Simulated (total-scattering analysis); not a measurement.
# Amorphous Si: structure factor

The sample is amorphous Si at 300 K, 500 atoms in a periodic box. The method: classical molecular dynamics, modified Tersoff potential (Kumagai, Izumi, Hara and Sakai, Comput. Mater. Sci. 39, 457 (2007)). The density is 2.38 g/cm³. All curves are averages over 8.4 ps. How it was made: 500 atoms placed at random at 2.4 g/cm³, melted at 2600 K for 8 ps, cooled at 25 K/ps. So fast a quench leaves no time for crystals. In real amorphous material nearly every atom has four neighbours; what goes beyond that here comes from the fast quench and the potential.

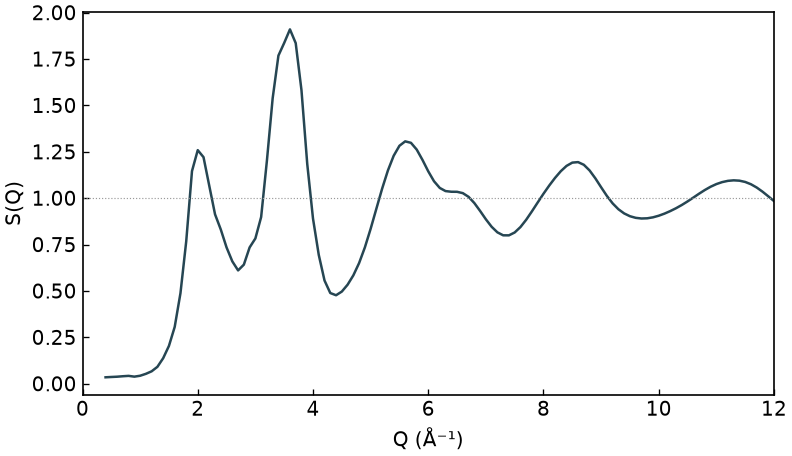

The highest peak, about 1.9, stands at 3.59 Å⁻¹. With a single element every pair has the same weight, so X-rays and neutrons give the same S(Q). The nearest neighbours lie 2.36 Å apart. A smaller peak comes before it, at 2.0 Å⁻¹. Further peaks follow at 5.6 and 8.6 Å⁻¹, lower and lower as S(Q) settles to 1. Beyond 6 Å⁻¹ the maxima of the curve follow one another every 2.66 Å⁻¹ or so. Such a ripple comes from one sharp distance of about 2π/2.66 = 2.4 Å: the nearest Si–Si pairs, 2.36 Å apart.

Cost of the run (LAMMPS, dynamics of 82904 steps in all, Si, 500 atoms): 3.5 min of wall time on 1 thread of Arm Neoverse V1, shared host.
